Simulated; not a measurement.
**BaBr2 (Pnma): Br_i (4-fold void), q = −1**

How does the lattice of BaBr2 (Pnma) respond to Br_i (4-fold void) at charge −1, and which states lie at the filling edge? The model is a cell of 24 host atoms with 1 Br put in.

Method: plane-wave PAW DFT, PBEsol; relaxation and single points of a defect supercell at fixed charge in a uniform background.

## Step 1: The structure

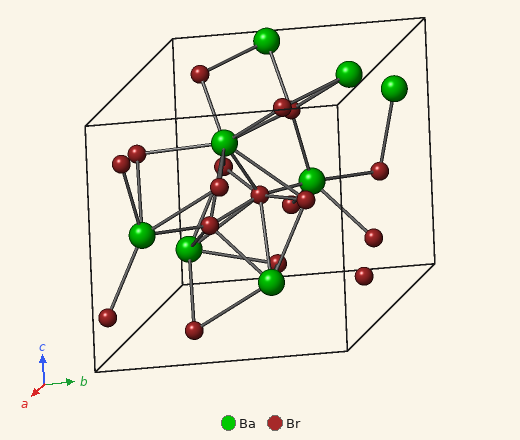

The starting structure, seen slightly off an axis (barium green, bromine red). Bonds to atoms that aren't drawn are left out.

The cell holds 25 atoms: 8 Ba and 17 Br. Its edges and angles: a = 9.513 Å, b = 9.513 Å, c = 9.828 Å, α = 90.0°, β = 90.0°, γ = 117.9°. It derives from BaBr2 (space group Pnma). Nearest the centre at fractional (0.404, 0.346, 0.128): Br25 at 0.00 Å, Ba3 at 2.49 Å, Br10 at 2.50 Å, Br9 at 2.50 Å, Br18 at 2.50 Å, Ba8 at 2.96 Å, Br11 at 3.01 Å, Br21 at 3.38 Å. The cell carries charge −1.

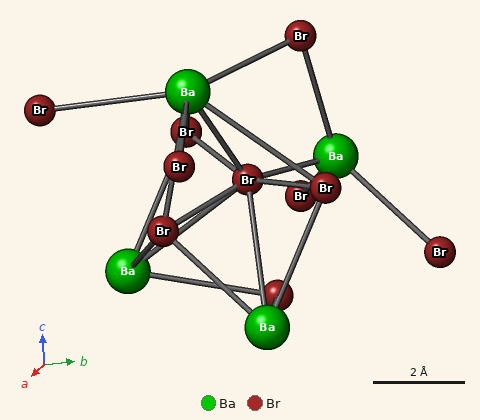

The atoms within 5 Å of the centre.

Known beforehand: the electronic dielectric constant, (3.83, 3.85, 3.88), and the static one, (11.30, 10.17, 11.19), from a response run on this crystal (DFPT, PBEsol) at that run's own cell.

The cell's shortest repeat is 9.5 Å.

## Step 2: Geometry, PBEsol

The atoms start from small random displacements, which break the site symmetry. Forces are taken at one point at (¼, ¼, ¼). The cell holds 1 electron more than the neutral one, with a uniform background that keeps it neutral on the whole.

Contents of qm1.relax/input.yaml:

```yaml
crystal:
  lattice:
    - [8.1508802, 4.90586537, 0.0]
    - [-8.1508802, 4.90586537, 0.0]
    - [0.0, 0.0, 9.8277446]
  atoms:
    - { symbol: Ba, position: [0.24874209, 0.00125791, 0.88239027] }
    - { symbol: Ba, position: [0.74874209, 0.50125791, 0.88239027] }
    - { symbol: Ba, position: [0.25125791, 0.49874209, 0.11760973] }
    - { symbol: Ba, position: [0.75125791, 0.99874209, 0.11760973] }
    - { symbol: Ba, position: [0.49874209, 0.75125791, 0.61760973] }
    - { symbol: Ba, position: [0.99874209, 0.25125791, 0.61760973] }
    - { symbol: Ba, position: [0.00125791, 0.74874209, 0.38239027] }
    - { symbol: Ba, position: [0.50125791, 0.24874209, 0.38239027] }
    - { symbol: Br, position: [0.13893874, 0.11106126, 0.16917777] }
    - { symbol: Br, position: [0.63893874, 0.61106126, 0.16917777] }
    - { symbol: Br, position: [0.36106126, 0.38893874, 0.83082223] }
    - { symbol: Br, position: [0.86106126, 0.88893874, 0.83082223] }
    - { symbol: Br, position: [0.38893874, 0.86106126, 0.33082223] }
    - { symbol: Br, position: [0.88893874, 0.36106126, 0.33082223] }
    - { symbol: Br, position: [0.11106126, 0.63893874, 0.66917777] }
    - { symbol: Br, position: [0.61106126, 0.13893874, 0.66917777] }
    - { symbol: Br, position: [0.05351217, 0.69648783, 0.07022943] }
    - { symbol: Br, position: [0.55351217, 0.19648783, 0.07022943] }
    - { symbol: Br, position: [0.44648783, 0.80351217, 0.92977057] }
    - { symbol: Br, position: [0.94648783, 0.30351217, 0.92977057] }
    - { symbol: Br, position: [0.30351217, 0.44648783, 0.42977057] }
    - { symbol: Br, position: [0.80351217, 0.94648783, 0.42977057] }
    - { symbol: Br, position: [0.19648783, 0.05351217, 0.57022943] }
    - { symbol: Br, position: [0.69648783, 0.55351217, 0.57022943] }
    - { symbol: Br, position: [0.404095, 0.345905, 0.128461] }
  host:
    repeats: [1, 1, 1]
    atoms:
      - { symbol: Ba, position: [0.24874209, 0.00125791, 0.88239027] }
      - { symbol: Ba, position: [0.74874209, 0.50125791, 0.88239027] }
      # ... 22 more atoms of the perfect host
total_charge: -1
basis:
  ecutwfc: 420
  xc_grid: 2
hamiltonian:
  xc: pbesol
  pseudopotentials: { kind: paw, paw: { folder: soft_1 }, xc_functional: pbe }
kpoints:
  mp_grid: { grid: [1, 1, 1], shift: [0.25, 0.25, 0.25] }
scf:
  occupations: { method: fixed }
  max_iter: 80
output:
  forces: true
  charged_corrections:
    epsilon: [3.83, 3.85, 3.88]
    static_epsilon: [11.3, 10.17, 11.19]
    defect_position: [0.404095, 0.345905, 0.128461]
relax:
  f_tol: 0.02
  max_steps: 80
  random_displacement: { seed: 8914 }
checkpoint:
  write: "../qm1.relax.run"
  compress: false
  write_wavefunctions: true
  write_every: 100000
```

Launch:

```bash
$ dft run input.yaml --threads 8 --pin off --max-ram 15073MiB --backend cpu --events-out ev --progress --plain --runs-dir out
```

Numbers of over 12 decimals in the logs are rounded to 6 here.

The program printed:

```text
[... repeated set-up lines and file paths are left out, and long positions are rounded to six places ...]
Engine: dft, aarch64-unknown-linux-gnu
Pseudopotentials: kind: paw
Pseudopotential: Ba, paw, valence charge 10, recommended cutoff 420 eV (normal), soft_1/Ba.paw
Pseudopotential: Br, paw, valence charge 7, recommended cutoff 420 eV (normal), soft_1/Br.paw
Functional definition: PBEsol
  exchange = pbesol_x
  correlation = pbesol_c
Crystal: 25 atoms, lattice volume = 785.966 Å³
Basis set: ecut = 420 eV, 15363 PW (Γ), exchange–correlation on 128×128×144 points (8 copies of the dense FFT grid, shifted against one another)
Bands: 125, of which v1, the nominal top of the filled ones, is band 100 counted from 1 (99 counted from 0)
Symmetry: 1 space group operations
k-points: 1
Non-local potential: Ba, projectors of the file, l = 0: 3, l = 1: 2, l = 2: 2, l = 3: 2
Non-local potential: Br, projectors of the file, l = 0: 2, l = 1: 2, l = 2: 2
PAW form: soft (Blöchl's): semilocal exchange-correlation on the pseudo side does not see the compensation charge
PAW frozen core: Ba, regenerated for the run's functional, and the local potential with it (the file was generated under x = pbe(κ = 0.804, μ = 0.219515), c = pbe(β = 0.066725))
PAW frozen core: Br, regenerated for the run's functional, and the local potential with it (the file was generated under x = pbe(κ = 0.804, μ = 0.219515), c = pbe(β = 0.066725))
PAW one-centre angular grid: Ba, 194 points (default); XC on 64 Gauss nodes
PAW one-centre angular grid: Br, 110 points (default); XC on 64 Gauss nodes
Initial density: superposition of atomic densities (chi_scale 0.1, normalization cell, long waves kept (reshape's long-wave potential 0.09 eV rms))
Initial wavefunctions: pseudopotential atomic-orbital guess
Functional: x = pbesol(κ = 0.804, μ = 0.123457), c = pbesol(β = 0.046)
SCF iter   1: F=—  HF=-93475.221920 eV  |F-HF|=—  |Δ(HF+E_count)|=         —  Δρ=3.96e-2  dr2=3.78e1  ethr=3.10e-3  ⟨swp⟩=6.0  Hψ=440  notcnv=0  defer=23
preconditioner: auto → Resta (q_TF=auto, 2.172 Å⁻¹)  ε∞=3.7  [insulator: Δε(μ)=0.518 eV  Ē_g=10.928 eV  n_scr=144 (ndim 8)  ℏωp=17.9 eV  f_vac=0.000  ε∞_Penn≈3.7]
SCF iter   2: F=—  HF=-93464.793496 eV  |F-HF|=—  |Δ(HF+E_count)|=    1.04e1  Δρ=1.37e-2  dr2=3.95e0  ethr=3.10e-3  ⟨swp⟩=4.0  Hψ=340  notcnv=0  defer=22
SCF iter   3: F=—  HF=-93463.321243 eV  |F-HF|=—  |Δ(HF+E_count)|=    1.47e0  Δρ=5.75e-3  dr2=6.26e-1  ethr=1.98e-3  ⟨swp⟩=4.0  Hψ=241  notcnv=0  defer=23
SCF iter   4: F=—  HF=-93463.116688 eV  |F-HF|=—  |Δ(HF+E_count)|=   2.05e-1  Δρ=1.73e-3  dr2=4.29e-2  ethr=3.13e-4  ⟨swp⟩=3.0  Hψ=186  notcnv=0  defer=23
SCF iter   5: F=—  HF=-93463.121910 eV  |F-HF|=—  |Δ(HF+E_count)|=   5.22e-3  Δρ=4.57e-4  dr2=2.40e-3  ethr=2.14e-5  ⟨swp⟩=3.0  Hψ=163  notcnv=0  defer=23
SCF iter   6: F=—  HF=-93463.124172 eV  |F-HF|=—  |Δ(HF+E_count)|=   2.26e-3  Δρ=9.54e-5  dr2=1.09e-4  ethr=1.20e-6  ⟨swp⟩=2.0  Hψ=214  notcnv=0  defer=23
SCF iter   7: F=—  HF=-93463.124292 eV  |F-HF|=—  |Δ(HF+E_count)|=   1.20e-4  Δρ=2.46e-5  dr2=7.33e-6  ethr=5.43e-8  ⟨swp⟩=2.0  Hψ=198  notcnv=0  defer=23
SCF iter   8: F=-93463.124298 eV  HF=-93463.124298 eV  |F-HF|=2.42e-8  |Δ(HF+E_count)|=   5.46e-6  Δρ=6.22e-6  dr2=5.09e-7  ethr=3.67e-9  ⟨swp⟩=4.0  Hψ=381  notcnv=0
SCF 1 converged in 8 iterations: F = -93463.124298 eV  dr2 = 5.09e-7
  greatest PAW one-centre occupation: 0.955 electrons in one spin orbital (limit 2), on the Ba atom at site 2 (counted from 0), in its partial waves of l = 0
relax step   1: F+E_penalty+E_count = -93463.12429781 eV  Δ(F+E_penalty+E_count) = +0.000e0 eV  max|allowed force component| = 6.654e0 eV/Å  Δτ_max = 0.0000 Å  (8 SCF iters, dr2 threshold 1.00e-5 eV, accepted)
[... the SCF cycles and remarks between the steps are left out from here to the last step ...]
relax step   2: F+E_penalty+E_count = -93465.90517278 eV  Δ(F+E_penalty+E_count) = -2.781e0 eV  max|allowed force component| = 3.661e0 eV/Å  Δτ_max = 0.1949 Å  (4 SCF iters, dr2 threshold 1.00e-4 eV, accepted)
relax step   3: F+E_penalty+E_count = -93467.57095257 eV  Δ(F+E_penalty+E_count) = -1.666e0 eV  max|allowed force component| = 1.706e0 eV/Å  Δτ_max = 0.1967 Å  (4 SCF iters, dr2 threshold 1.00e-4 eV, accepted)
relax step   4: F+E_penalty+E_count = -93468.33831274 eV  Δ(F+E_penalty+E_count) = -7.674e-1 eV  max|allowed force component| = 4.309e-1 eV/Å  Δτ_max = 0.1949 Å  (4 SCF iters, dr2 threshold 1.00e-4 eV, accepted)
relax step   5: F+E_penalty+E_count = -93468.64590631 eV  Δ(F+E_penalty+E_count) = -3.076e-1 eV  max|allowed force component| = 3.727e-1 eV/Å  Δτ_max = 0.2000 Å  (5 SCF iters, dr2 threshold 1.18e-5 eV, accepted)
relax step   6: F+E_penalty+E_count = -93468.81745164 eV  Δ(F+E_penalty+E_count) = -1.715e-1 eV  max|allowed force component| = 2.191e-1 eV/Å  Δτ_max = 0.2000 Å  (5 SCF iters, dr2 threshold 8.86e-6 eV, accepted)
relax step   7: F+E_penalty+E_count = -93468.88372161 eV  Δ(F+E_penalty+E_count) = -6.627e-2 eV  max|allowed force component| = 3.901e-2 eV/Å  Δτ_max = 0.1267 Å  (5 SCF iters, dr2 threshold 1.66e-5 eV, accepted)
SCF iter   1: F=—  HF=-93468.887757 eV  |F-HF|=—  |Δ(HF+E_count)|=         —  Δρ=6.71e-4  dr2=7.61e-3  ethr=3.93e-5  ⟨swp⟩=6.0  Hψ=326  notcnv=0  defer=23
SCF iter   2: F=—  HF=-93468.886010 eV  |F-HF|=—  |Δ(HF+E_count)|=   1.75e-3  Δρ=3.30e-4  dr2=1.47e-3  ethr=3.80e-6  ⟨swp⟩=2.0  Hψ=209  notcnv=0  defer=23
SCF iter   3: F=—  HF=-93468.885720 eV  |F-HF|=—  |Δ(HF+E_count)|=   2.90e-4  Δρ=7.02e-5  dr2=4.79e-5  ethr=7.34e-7  ⟨swp⟩=2.0  Hψ=181  notcnv=0  defer=23
SCF iter   4: F=—  HF=-93468.886230 eV  |F-HF|=—  |Δ(HF+E_count)|=   5.10e-4  Δρ=1.04e-5  dr2=1.10e-6  ethr=2.40e-8  ⟨swp⟩=3.0  Hψ=208  notcnv=0  defer=19
SCF iter   5: F=-93468.886231 eV  HF=-93468.886231 eV  |F-HF|=4.27e-8  |Δ(HF+E_count)|=   7.14e-7  Δρ=2.68e-6  dr2=8.54e-8  ethr=5.00e-11  ⟨swp⟩=4.0  Hψ=421  notcnv=0
SCF 8 converged in 5 iterations: F = -93468.886231 eV  dr2 = 8.54e-8
relax step   8: F+E_penalty+E_count = -93468.88623079 eV  Δ(F+E_penalty+E_count) = -2.509e-3 eV  max|allowed force component| = 1.183e-2 eV/Å  Δτ_max = 0.0389 Å  (5 SCF iters, accepted)
NSCF: frozen V_eff on 1 k-points
the band table was solved once a step of the walk had ended and its energy, with any forces and stress, was formed, with the checks that follow a solve (710 applications of the Hamiltonian). They found nothing against the state; [...]
SCF converged after 5 iterations
Free energy (F): -93468.886231 eV
Harris-Foulkes:  -93468.886231 eV  (|F-HF|=4.27e-8)
Internal energy: -93468.886231 eV  (E = F + TS)
E sigma→0 (E₀):  -93468.886231 eV
Fermi energy:    5.464020 eV
--- Per-component energies (eV) ---
  E_band       = -544.838501
  E_kinetic    = 3548.997609
  E_local      = -5367.405805  (includes V_loc(G=0)·N_el)
  E_nonlocal   = 1642.004869
  E_hartree    = 1489.684531
  E_xc         = -4912.016104
  E_vxc        = -2913.024425  (∫ρ·V_xc dr)
  E_paw        = -79454.759626  (= ΣΔE_a)
  E_vpaw       = -434.779431  (= ΣTr[D̂ρ^β])
  E_aug_tail   = -0.000041  (compensation charges beyond the density's cutoff)
  E_ewald      = -10418.171768
  E_core_change = 2.780106  (= ΣΔE_core)
  E_smearing   = -0.000000  (= −TS)
  E_closure    = 0.000000  (closes the sum)
  E_deformation_potential = -13.127385  (in the stress; not in F)
  Σ components = -93468.886231   (vs F -93468.886231, Δ=0.00e0)
--- Forces (eV/Å), atoms counted from 1 ---
  atom   1  Ba     0.00062907     0.00027539    -0.00014223
  atom   2  Ba    -0.00025165     0.00073912    -0.00029614
  atom   3  Ba    -0.00539257    -0.00077981    -0.00431583
  atom   4  Ba     0.01183380     0.00031238     0.00511252
  atom   5  Ba     0.00058937     0.00317274     0.00062169
  atom   6  Ba     0.00095890    -0.00328820     0.00076142
  atom   7  Ba    -0.00244191     0.00042163     0.00307021
  atom   8  Ba     0.00208490     0.00002963     0.00199861
  atom   9  Br    -0.00152146    -0.00227521    -0.00109043
  atom  10  Br    -0.00257944     0.00193265    -0.00251159
  atom  11  Br     0.00347351    -0.00064419     0.00306200
  atom  12  Br    -0.00337897     0.00008659    -0.00363061
  atom  13  Br    -0.00106124     0.00012068    -0.00129289
  atom  14  Br    -0.00108912    -0.00037384    -0.00153861
  atom  15  Br    -0.00384816    -0.00064941    -0.00088423
  atom  16  Br    -0.00321368    -0.00082892     0.00446401
  atom  17  Br     0.00867480     0.00106972    -0.00119902
  atom  18  Br    -0.01029324    -0.00034981    -0.00229721
  atom  19  Br     0.00164838     0.00035930    -0.00071730
  atom  20  Br     0.00205170    -0.00016528    -0.00011970
  atom  21  Br     0.00242603     0.00045834     0.00479463
  atom  22  Br     0.00142212     0.00127704    -0.00252237
  atom  23  Br    -0.00038495    -0.00174210     0.00008940
  atom  24  Br    -0.00030563     0.00130206     0.00131045
  atom  25  Br     0.00000684    -0.00045452    -0.00283755
  max |Σ_I F_I| component: 1.11e-4 eV/Å
--- Charged-cell corrections in eV (Makov–Payne, q = -1.000 e, ε = [11.300, 10.170, 11.190]) ---
  F (periodic)     = -93468.886231  (uncorrected; the corrections below are reported, never added to it)
  E_corr1          = +0.204698  (monopole, q²α_M/2ε̄L, of the cell on which ε is isotropic)
  F Makov-Payne    = -93468.681533  (F + E_corr1; no measured alignment; for a localised charge, not one spread in a band: unchecked)
  no potential alignment in this run, which stands beside a crystal: run the host's input off dft write-host-input, and read the two finished runs by dft place-levels (neither reads a slab, a wire or a sheet, whose cell leaves a vacuum)
--- Band table (eV) ---
  k-point 0: bands = ["-21.1948", "-21.1833", "-21.0194", "-20.8592", [... 117 left out ...] "10.9934", "11.0449", "11.1147", "11.1510"]
--- Relaxed structure (8 steps of the walk, 8 accepted, 0 SCFs on fresh bases) ---
  F+E_penalty+E_count = -93468.88623079 eV   max|allowed force component| = 1.183e-2 eV/Å
  atoms:
    - { symbol: Ba, position: [0.265903, 0.026492, 0.892169] }
    - { symbol: Ba, position: [0.722053, 0.483755, 0.893326] }
    - { symbol: Ba, position: [0.219452, 0.532395, 0.139014] }
    - { symbol: Ba, position: [0.774004, 0.978664, 0.113176] }
    - { symbol: Ba, position: [0.490541, 0.746066, 0.618272] }
    - { symbol: Ba, position: [1.003981, 0.259161, 0.619071] }
    - { symbol: Ba, position: [-0.002108, 0.751042, 0.396161] }
    - { symbol: Ba, position: [0.494081, 0.256010, 0.367377] }
    - { symbol: Br, position: [0.114026, 0.056027, 0.207472] }
    - { symbol: Br, position: [0.693593, 0.637449, 0.206322] }
    - { symbol: Br, position: [0.347429, 0.401697, 0.756843] }
    - { symbol: Br, position: [0.864037, 0.886298, 0.822442] }
    - { symbol: Br, position: [0.374548, 0.855039, 0.336579] }
    - { symbol: Br, position: [0.895260, 0.375131, 0.336363] }
    - { symbol: Br, position: [0.113110, 0.639006, 0.671755] }
    - { symbol: Br, position: [0.607109, 0.145634, 0.682186] }
    - { symbol: Br, position: [0.040555, 0.709627, 0.046602] }
    - { symbol: Br, position: [0.586950, 0.162282, 0.082202] }
    - { symbol: Br, position: [0.449228, 0.792459, 0.934023] }
    - { symbol: Br, position: [0.957526, 0.302593, 0.934196] }
    - { symbol: Br, position: [0.301850, 0.447692, 0.417597] }
    - { symbol: Br, position: [0.792364, 0.957232, 0.442218] }
    - { symbol: Br, position: [0.199652, 0.052728, 0.574512] }
    - { symbol: Br, position: [0.697135, 0.550981, 0.575144] }
    - { symbol: Br, position: [0.396821, 0.352424, 0.066076] }
```

Wall time 12 s (8 threads of Arm Neoverse V2, shared host); peak memory 0.94 GiB; 84 s of CPU time.

The steps of the relaxation:

| step | energy less that of the first step (eV) | largest force component (eV/Å) |
| --- | --- | --- |
| 1 | 0.0000 | 6.6544 |
| 2 | -2.7809 | 3.6613 |
| 3 | -4.4467 | 1.7056 |
| 4 | -5.2140 | 0.4309 |
| 5 | -5.5216 | 0.3727 |
| 6 | -5.6932 | 0.2191 |
| 7 | -5.7594 | 0.0390 |
| 8 | -5.7619 | 0.0118 |

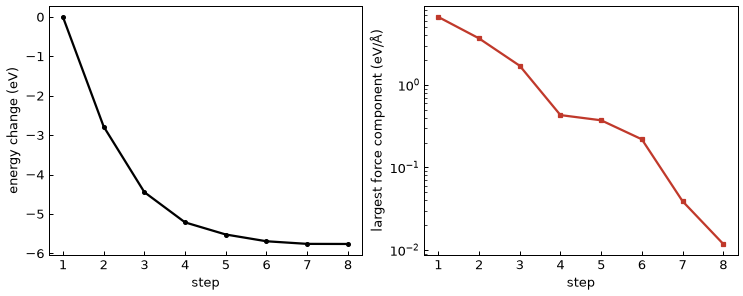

Energy and largest force along the relaxation.

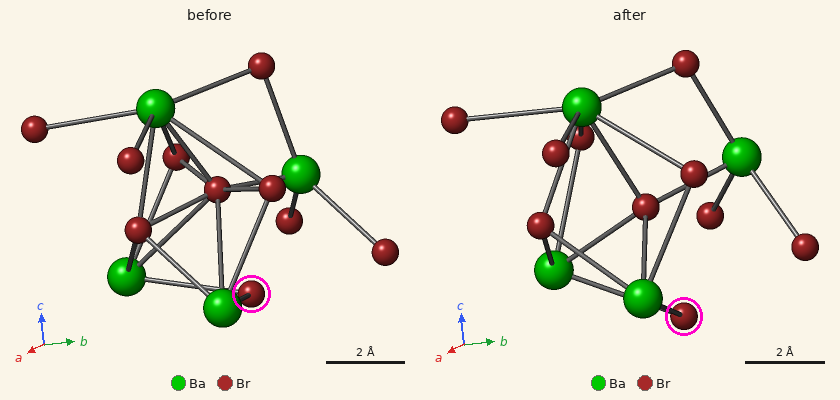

Before and after: the atoms that start within 5 Å of the centre. Br11, which moves most, is ringed if it is among them.

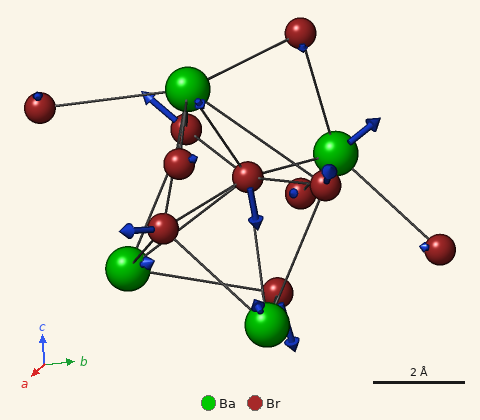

Displacements in the relaxation from the typed sites near the centre, exaggerated, the mean shift taken out; the longest in the cell stands for 0.76 Å.

The atoms that moved most (Å, from the sites as typed, ahead of the random displacement, the mean shift of all atoms taken out):

| atom | dx | dy | dz | length |
| --- | --- | --- | --- | --- |
| Br11 | -0.210 | -0.006 | -0.728 | 0.758 |
| Br25 | -0.107 | -0.005 | -0.614 | 0.623 |
| Br9 | 0.251 | -0.394 | 0.375 | 0.599 |
| Br10 | 0.236 | 0.396 | 0.364 | 0.587 |
| Br18 | 0.557 | -0.005 | 0.117 | 0.569 |
| Ba3 | -0.528 | 0.008 | 0.209 | 0.568 |
| Ba4 | 0.355 | 0.012 | -0.045 | 0.358 |
| Br17 | -0.207 | 0.000 | -0.233 | 0.312 |

Final coordinates:

```xyz
25
Lattice="8.1509 4.9059 0.0000 -8.1509 4.9059 0.0000 0.0000 0.0000 9.8277" Properties=species:S:1:pos:R:3 pbc="T T T"
Ba    1.9514    1.4345    8.7680
Ba    1.9423    5.9155    8.7794
Ba   -2.5508    3.6885    1.3662
Ba   -1.6682    8.5984    1.1123
Ba   -2.0828    6.0666    6.0762
Ba    6.0709    6.1968    6.0841
Ba   -6.1388    3.6742    3.8934
Ba    1.9405    3.6798    3.6105
Br    0.4727    0.8343    2.0390
Br    0.4576    6.5299    2.0277
Br   -0.4423    3.6751    7.4381
Br   -0.1814    8.5869    8.0828
Br   -3.9164    6.0322    3.3078
Br    4.2395    6.2324    3.3057
Br   -4.2865    3.6898    6.6018
Br    3.7614    3.6929    6.7043
Br   -5.4535    3.6803    0.4580
Br    3.4614    3.6756    0.8079
Br   -2.7976    6.0915    9.1793
Br    5.3383    6.1820    9.1810
Br   -1.1887    3.6772    4.1040
Br   -1.3438    8.5833    4.3460
Br    1.1976    1.2381    5.6462
Br    1.1913    6.1231    5.6524
Br    0.3619    3.6757    0.6494
```

The largest force component ends at 0.0118 eV/Å, within the tolerance of 0.02 eV/Å. The energy fell by 5.76 eV, counted from the randomly displaced start.

Neighbours of Br25 at the end:

| atom | distance (Å) |
| --- | --- |
| Ba3 | 3.000 |
| Br18 | 3.104 |
| Br11 | 3.144 |
| Br9 | 3.165 |
| Br10 | 3.171 |
| Ba2 | 3.224 |
| Ba1 | 3.236 |
| Ba8 | 3.356 |

(Part 1 of 2 ends here.)

[Logs are printed without paths, hosts, clocks, repeated set-up lines and the standing remarks that a program may print on its own settings, such as how far it seeks lower states.]

[Hosts, paths, dates, database ids (printed as entryN), source tags and the programs' standing remarks are cut or masked in the printed files.]

[A defect's name tells the site on which it was built; relaxed atoms can leave that site.]

[For some hosts the program warned that the k-mesh of the response run may be too coarse for force constants and the static dielectric constant; such warnings are not shown here.]
